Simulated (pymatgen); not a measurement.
# Co₃Si seen with X-rays and with neutrons

Co₃Si, hexagonal, space group P6₃/mmc (No. 194), a = 4.976 Å and c = 3.973 Å (computed by DFT). The two patterns below are simulations from the same structure, for Ag Kα radiation (0.5609 Å) and neutrons of 2.0775 Å (without magnetic scattering). The axis Q = 4π sin θ/λ doesn’t depend on the wavelength, so lines of the same planes stand at the same place.

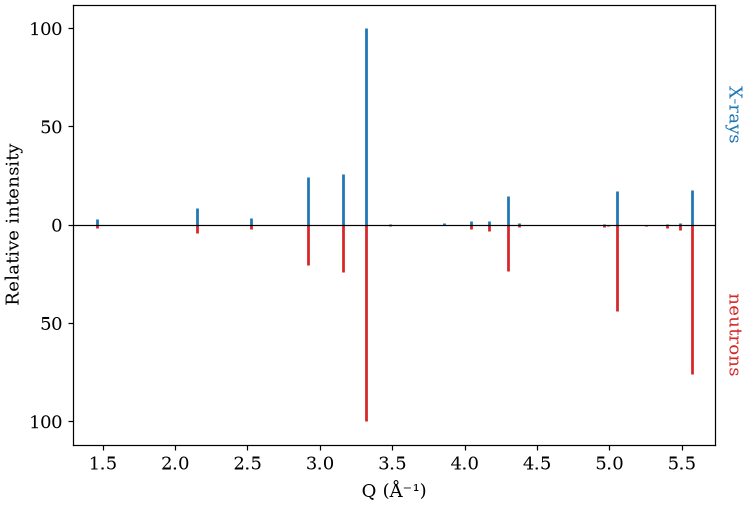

(201), at d = 1.894 Å, is the strongest line with both in the range shown. (203) goes from 18 % with X-rays to 76 % with neutrons. X-rays scatter from electrons, so Co with 27 of them outweighs Si with 14, and the atoms' scattering falls off towards high Q. Neutrons scatter from nuclei, without such a fall-off, and with scattering lengths that have nothing to do with the number of electrons: 2.5 fm for Co and 4.1 fm for Si. Both patterns are scaled to their strongest line in the range shown; lines under about 0.5 % are missing. The run says nothing on whether this crystal structure is the stable one.

Wall times of the underlying runs (pymatgen, Co3Si), all on 1 thread of Intel Xeon Platinum 8488C (Sapphire Rapids), shared host:

| run | wall time |
| --- | --- |
| X-ray powder pattern | 1.4 s |
| neutron powder pattern | 1.2 s |
